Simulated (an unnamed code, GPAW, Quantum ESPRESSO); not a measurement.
# Bands by layer and vacuum level of monolayer YCl, part 7 of 8

Aim: the bands that angle-resolved photoemission would see on monolayer YCl, and the vacuum level.

unnamed code, Quantum ESPRESSO 7.5 and GPAW 26.7.0; DFT, PBEsol, plane-wave PAW, default files, scalar-relativistic (the session's first sound run).

So far, work function, upper face (eV): step 3 (relaxing the atoms, PBEsol) 4.63; step 4 (layer-resolved bands, DOS and potential, PBEsol) 4.61; step 6 (Quantum ESPRESSO: planar potential) 4.61; step 9 (GPAW, plane waves, PBEsol, GPAW) 4.61.

## (10) GPAW with atomic orbitals

This step: DFT, PBEsol, PAW datasets of GPAW, numerical atomic orbitals (LCAO), scalar-relativistic (GPAW 26.7.0).

An atomic-orbital basis pays off in large cells; this run shows what it costs in accuracy.

The input, run.py:

```python
import json
import numpy as np
from ase import Atoms
from ase.parallel import paropen
from gpaw import GPAW, PW, FermiDirac, Mixer, MixerDif, setup_paths

setup_paths.insert(0, '.')
atoms = Atoms(['Cl', 'Y', 'Y', 'Cl'],
              cell=[[3.7523, 0.0, 0.0], [-1.87615, 3.249587, 0.0], [0.0, 0.0, 21.149085]],
              scaled_positions=[[0.333333, 0.666667, 0.645642], [0.0, 0.0, 0.565562], [0.666667, 0.333333, 0.434438], [0.333333, 0.666667, 0.354358]],
              pbc=(True, True, True))
params = dict(mode='lcao',
              xc='PBEsol',
              kpts={'size': (12, 12, 1), 'gamma': True},
              occupations=FermiDirac(0.02),
              nbands=-8,
              maxiter=200,
              txt='gs.txt',
              basis='dzp',
              h=0.2,
              mixer=Mixer(0.05, 8, 80))
atoms.calc = calc = GPAW(**params)
atoms.get_potential_energy()
ef = calc.get_fermi_level()
nk, ns = len(calc.get_ibz_k_points()), calc.get_number_of_spins()
out = dict(free=atoms.get_potential_energy(force_consistent=True), ef=ef, nel=calc.get_number_of_electrons(), cell=atoms.cell[:], frac=atoms.get_scaled_positions(wrap=False),
           eig=[[calc.get_eigenvalues(k, s) for k in range(nk)] for s in range(ns)], forces=atoms.get_forces(apply_constraint=False))
out['v'] = calc.get_electrostatic_potential().mean(axis=(0, 1))
out['site_potential'] = calc.get_atomic_electrostatic_potentials()
dos = calc.dos(shift_fermi_level=False)
e = ef + np.arange(-30, 12, 0.05)
out['e'], out['dos'] = e - ef, dos.raw_dos(e, width=0.12)
kpts = [[0.333333, 0.333333, 0.0], [0.316667, 0.316667, 0.0], [0.3, 0.3, 0.0], [0.283333, 0.283333, 0.0], ..., [0.35, 0.3, 0.0]]  # list cut here
bands = calc.fixed_density(kpts=kpts, symmetry='off', txt='bands.txt')
out['band_e'] = [[bands.get_eigenvalues(k, s) for k in range(len(kpts))] for s in range(ns)]
bands.write('bands.gpw', mode='all')
with paropen('out.json', 'w') as f:
    json.dump(out, f, default=lambda a: a.tolist())
```

The run is started by

```bash
gpaw-setup -f PBEsol Cl > setup.log
gpaw-setup -f PBEsol Y > setup.log
OMP_NUM_THREADS=1 mpirun -n 4 gpaw python run.py > run.log
```

Numbers of over 12 decimals in the logs are rounded to 6 here.

Output:

```text
__  _  _
 | _ |_)|_||  |
 |__||  | ||/\| - 26.7.0

units:  Angstrom and eV
cores:  4
OpenMP: True

Versions:

Paths:

Git-hashes:

OMP_NUM_THREADS: 1

Environment variables:
  GPAW_CPUPY:          False
  GPAW_DEBUG:          False
  GPAW_MPI_BACKEND:    cgpaw
  GPAW_MPI_OPTIONS:    None
  GPAW_NO_C_EXTENSION: False
  GPAW_NO_GPU_MPI:     False
  GPAW_TRACE:          False
  GPAW_USE_GPUS:       False

Input parameters:
  mode=LCAO(),
  basis={'default': 'dzp'},
  h=0.2,
  kpts=MonkhorstPack(size=(12, 12, 1), gamma=True),
  maxiter=200,
  mixer=Pulay(name='pulay', nmaxold=8, beta=0.05, weight=80, sigma=0.015, g_ss=None),
  nbands=-8,
  occupations=Occupations(name='fermi-dirac', width=0.02, fixmagmom=False),
  xc=XC(name='PBEsol')

        Cl

       Y

            Y
        Cl

Atoms  # Å, Bohr magnetons
|   | symbol |         x |        y |         z |    initial magnetic moments |
|---|--------|-----------|----------|-----------|-----------------------------|
| 0 |     Cl | -0.000002 | 2.166392 | 13.654738 | ( 0.0000,  0.0000,  0.0000) |
| 1 |      Y |  0.000000 | 0.000000 | 11.961119 | ( 0.0000,  0.0000,  0.0000) |
| 2 |      Y |  1.876152 | 1.083195 |  9.187966 | ( 0.0000,  0.0000,  0.0000) |
| 3 |     Cl | -0.000002 | 2.166392 |  7.494347 | ( 0.0000,  0.0000,  0.0000) |

Unit cell  # Å
| periodic |         x |        y |         z |   lengths |     angles |
|----------|-----------|----------|-----------|-----------|------------|
|      yes |  3.752300 | 0.000000 |  0.000000 |  3.752300 |  90.000000 |
|      yes | -1.876150 | 3.249587 |  0.000000 |  3.752300 |  90.000000 |
|      yes |  0.000000 | 0.000000 | 21.149085 | 21.149085 | 120.000001 |

Number of symmetries: 1
Symmetry operations  # r_c * U_cc + t_c -> r_c
|   | kind |            matrix            |
|---|------|------------------------------|
| 0 |  E   |  1, 0, 0,  0, 1, 0,  0, 0, 1 |

BZ-sampling:
  Number of BZ points: 144
  Number of IBZ points: 74

  Monkhorst-Pack size: [12, 12, 1]
  Monkhorst-Pack shift: [0.041667, 0.041667, 0.0]

K-points  # in reciprocal-cell coordinates
|     |                                coordinates |     weight |
|-----|--------------------------------------------|------------|
|   0 | ( -0.00000000,  -0.00000000,   0.00000000) | 0.00694444 |
|   1 | ( -0.00000000,   0.08333333,   0.00000000) | 0.01388889 |
|   2 | ( -0.00000000,   0.16666667,   0.00000000) | 0.01388889 |
|   3 | ( -0.00000000,   0.25000000,   0.00000000) | 0.01388889 |
|   4 | ( -0.00000000,   0.33333333,   0.00000000) | 0.01388889 |
|   5 | ( -0.00000000,   0.41666667,   0.00000000) | 0.01388889 |
|   6 | ( -0.00000000,   0.50000000,   0.00000000) | 0.00694444 |
|   7 | (  0.08333333,  -0.41666667,   0.00000000) | 0.01388889 |
|   8 | (  0.08333333,  -0.33333333,   0.00000000) | 0.01388889 |
|   9 | (  0.08333333,  -0.25000000,   0.00000000) | 0.01388889 |
| ... |                                            |            |
[...]
basis functions: 84
Spin-components: 1 (collinear spins)
Bands:           26
Projectors:      22
Spin-degeneracy: 2
Datatype:        <class 'complex'>

  Storage: CPU
  Wave functions: 2_585_856 bytes (646_464 per core)

Parallelization:
  kpt:    4
  domain: 1
  band:   1

Density:
  Valence electrons: 36.0
  Components: 1
  Grid points: [ 16  16 104]
  Charge: 0.0  # |e|

Potential:
  Grid points: [ 16  16 104]

species:
  Cl:
    name:    Chlorine
    Z:       17.0
    valence: 7
    core:    10
    charge:  0.0  # [|e|]
    compensation charges:
      type: gauss
      rc: 0.25  # [Å]
      lmax: 2
    cutoffs:
      filter: 1.40  # [Å]
      core: 1.49  # [Å]
    projectors
    | kind |    occ | energy [eV] | rcut [Å] |
    |------|--------|-------------|----------|
    |   3s |  2.000 |     -20.615 |    0.794 |
    |   3p |  5.000 |      -8.561 |    0.794 |
    |    s |        |       6.597 |    0.794 |
    |    p |        |      18.651 |    0.794 |
    |    d |        |       0.000 |    0.794 |

    LCAO basis set for Cl:
      Name: dzp
      File: Cl.dzp.basis.gz
      Number of radial functions: 5
      Number of spherical harmonics: 13
        l=0, rc=5.1719 Bohr: 3s-sz confined orbital
        l=1, rc=6.2656 Bohr: 3p-sz confined orbital
        l=0, rc=2.8281 Bohr: 3s-dz split-valence wave
        l=1, rc=3.5156 Bohr: 3p-dz split-valence wave
        l=2, rc=6.2656 Bohr: d-type Gaussian polarization
      Number of RI-basis functions 0

  Y:
    name:    Yttrium
    Z:       39.0
    valence: 11
    core:    28
    charge:  0.0  # [|e|]
    compensation charges:
      type: gauss
      rc: 0.40  # [Å]
      lmax: 2
    cutoffs:
      filter: 2.39  # [Å]
      core: 1.70  # [Å]
    projectors
    | kind |    occ | energy [eV] | rcut [Å] |
    |------|--------|-------------|----------|
    |   4s |  2.000 |     -47.929 |    1.328 |
    |   5s |  2.000 |      -4.119 |    1.328 |
    |   4p |  6.000 |     -27.892 |    1.318 |
    |   5p |  0.000 |      -1.425 |    1.318 |
    |   4d |  1.000 |      -2.527 |    1.286 |
    |    d |        |      24.684 |    1.286 |

    LCAO basis set for Y:
      Name: dzp
      File: Y.dzp.basis.gz
      Number of radial functions: 11
      Number of spherical harmonics: 29
[...]
basis functions: 84
Spin-components: 1 (collinear spins)
Bands:           26
Projectors:      22
Spin-degeneracy: 2
Datatype:        <class 'complex'>

  Storage: CPU
  Wave functions: 2_585_856 bytes (646_464 per core)

Parallelization:
  kpt:    4
  domain: 1
  band:   1

Density:
  Valence electrons: 36.0
  Components: 1
  Grid points: [ 16  16 104]
  Charge: 0.0  # |e|

Potential:
  Grid points: [ 16  16 104]

species:
  Cl:
    name:    Chlorine
    Z:       17.0
    valence: 7
    core:    10
    charge:  0.0  # [|e|]
    compensation charges:
      type: gauss
      rc: 0.25  # [Å]
      lmax: 2
    cutoffs:
      filter: 1.40  # [Å]
      core: 1.49  # [Å]
    projectors
    | kind |    occ | energy [eV] | rcut [Å] |
    |------|--------|-------------|----------|
    |   3s |  2.000 |     -20.615 |    0.794 |
    |   3p |  5.000 |      -8.561 |    0.794 |
    |    s |        |       6.597 |    0.794 |
    |    p |        |      18.651 |    0.794 |
    |    d |        |       0.000 |    0.794 |

    LCAO basis set for Cl:
      Name: dzp
      File: Cl.dzp.basis.gz
      Number of radial functions: 5
      Number of spherical harmonics: 13
        l=0, rc=5.1719 Bohr: 3s-sz confined orbital
        l=1, rc=6.2656 Bohr: 3p-sz confined orbital
        l=0, rc=2.8281 Bohr: 3s-dz split-valence wave
        l=1, rc=3.5156 Bohr: 3p-dz split-valence wave
        l=2, rc=6.2656 Bohr: d-type Gaussian polarization
      Number of RI-basis functions 0

  Y:
    name:    Yttrium
    Z:       39.0
    valence: 11
    core:    28
    charge:  0.0  # [|e|]
    compensation charges:
      type: gauss
      rc: 0.40  # [Å]
      lmax: 2
    cutoffs:
      filter: 2.39  # [Å]
      core: 1.70  # [Å]
    projectors
    | kind |    occ | energy [eV] | rcut [Å] |
    |------|--------|-------------|----------|
    |   4s |  2.000 |     -47.929 |    1.328 |
    |   5s |  2.000 |      -4.119 |    1.328 |
    |   4p |  6.000 |     -27.892 |    1.318 |
    |   5p |  0.000 |      -1.425 |    1.318 |
    |   4d |  1.000 |      -2.527 |    1.286 |
    |    d |        |      24.684 |    1.286 |

    LCAO basis set for Y:
      Name: dzp
      File: Y.dzp.basis.gz
      Number of radial functions: 11
      Number of spherical harmonics: 29
        l=0, rc=4.0469 Bohr: 4s-sz confined orbital
        l=0, rc=10.5938 Bohr: 5s-sz confined orbital
        l=1, rc=4.7344 Bohr: 4p-sz confined orbital
        l=1, rc=13.8750 Bohr: 5p-sz confined orbital
        l=2, rc=8.9531 Bohr: 4d-sz confined orbital
        l=0, rc=2.3750 Bohr: 4s-dz split-valence wave
        l=0, rc=6.5469 Bohr: 5s-dz split-valence wave
        l=1, rc=2.8438 Bohr: 4p-dz split-valence wave
        l=1, rc=8.7031 Bohr: 5p-dz split-valence wave
        l=2, rc=5.2656 Bohr: 4d-dz split-valence wave
        l=1, rc=10.5938 Bohr: p-type Gaussian polarization
      Number of RI-basis functions 0

Reference energy: -209147.085823  # eV

eigensolver:
  <gpaw.new.lcao.eigensolver.LCAOEigensolver object at 0x9d3d6acce00>
density mixing:
  Pulay-Mixer
  Linear mixing parameters: 0.05
  Old densities: 8
  Fourier metric: weight=80, sigma=0.015

occupation numbers:
  Fermi-Dirac:
    width: 0.0200  # eV

FastPoissonSolver using
    Stencil: 8*3+1=25 point O(h^6) finite-difference Laplacian
    FFT axes: [np.int64(0), np.int64(1), np.int64(2)]
    FST axes: []

xc functional:
  name: PBEsol with 2 nearest neighbor stencil
interpolation: tri-quintic # 5. degree polynomial

convergence criteria:
- Maximum [total energy] change in last 3 cyles: 0.0005 eV / valence electron
- Maximum integral of absolute [dens]ity change: 0.0001 electrons / valence electron
- Maximum integral of absolute [eigenst]ate change: 4e-08 eV^2 / valence electron
maximum number of iterations: 200

SCF iterations
|iter     |      energy | eigst |  dens |
|---------|-------------|-------|-------|
|iter:   1|  -19.556257 |      c|       |
|iter:   2|  -19.335242 |      c| -1.27 |
|iter:   3|  -19.003613 |      c| -1.33 |
|iter:   4|  -18.963649 |      c| -1.56 |
|iter:   5|  -18.941287 |      c| -1.68 |
|iter:   6|  -18.941692 |      c| -2.02 |
|iter:   7|  -18.941958c|      c| -2.30 |
|iter:   8|  -18.941677c|      c| -2.55 |
|iter:   9|  -18.941434c|      c| -2.76 |
|iter:  10|  -18.941427c|      c| -3.41 |
|iter:  11|  -18.941414c|      c| -3.76 |
|iter:  12|  -18.941422c|      c| -4.10c|

Converged in 12 steps
Energy contributions relative to reference atoms: (reference = -209147.085823)

Energy contributions:
  Kinetic:          26.819446
  Coulomb:         -26.515945
  Zero:              0.539585
  External:          0.000000
  Xc:              -19.774108
  Entropy:          -0.020801
  Spinorbit:         0.000000
  ----------------------------
  Free energy:     -18.951823
  Extrapolated:    -18.941422

dipole moment: (-6.137327, -12.617111, 0.000040)  # |e|*Ang

Fermi level: -0.362
Eigenvalues  # (at kpt = [-0.000, -0.000, 0.000])
| band index |      eig [eV] | occ [0-2] |
|------------|---------------|-----------|
|          0 |       -43.070 |     2.000 |
|        ... |               |           |
|         10 |        -5.869 |     2.000 |
|         11 |        -5.636 |     2.000 |
|         12 |        -4.535 |     2.000 |
|         13 |        -4.534 |     2.000 |
|         14 |        -4.494 |     2.000 |
|         15 |        -4.493 |     2.000 |
|         16 |        -2.204 |     2.000 |
|         17 |        -0.427 |     1.927 |
|         18 |         1.371 |     0.000 |
|         19 |         1.371 |     0.000 |
|         20 |         1.626 |     0.000 |
|         21 |         1.984 |     0.000 |
|         22 |         1.985 |     0.000 |
|         23 |         2.584 |     0.000 |
|         24 |         2.584 |     0.000 |
|         25 |         2.802 |     0.000 |

No gap
No difference between direct/indirect transitions

Forces  # eV/Ang
|        x |        y |        z |
|----------|----------|----------|
|  0.00059 | -0.00034 |  0.25035 |  # Cl   0
|  0.00004 | -0.00002 | -0.14396 |  # Y    1
| -0.00001 |  0.00001 |  0.14348 |  # Y    2
|  0.00001 | -0.00000 | -0.24770 |  # Cl   3

```

Numbers from this step:

```
free energy               : -18.95 eV
Fermi energy              : -0.3616 eV
work function, upper face : 4.762 eV
work function, lower face : 4.762 eV
DOS at the Fermi level    : 10.78 states/eV/cell
```

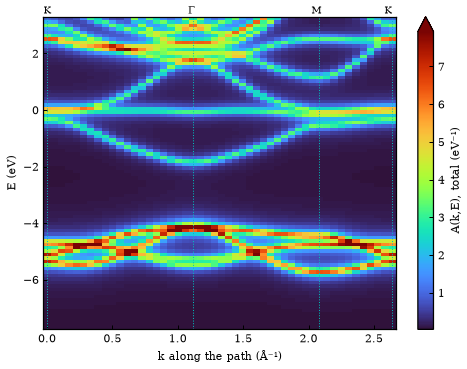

A(k,E), total over k along the path and E. Zero: Fermi level.

(Continued in part 8 of 8.)

[Logs are printed without paths, hosts, clocks, repeated set-up lines and the standing remarks that a program may print on its own settings, such as how far it seeks lower states.]

[Hosts, paths, dates, database ids (printed as entryN), source tags and the programs' standing remarks are cut or masked in the printed files.]

[Maps of the electrostatic potential energy from the unnamed code leave out the sawtooth potential of an applied field or a dipole correction, so their vacuum need not be flat; work functions include it.]
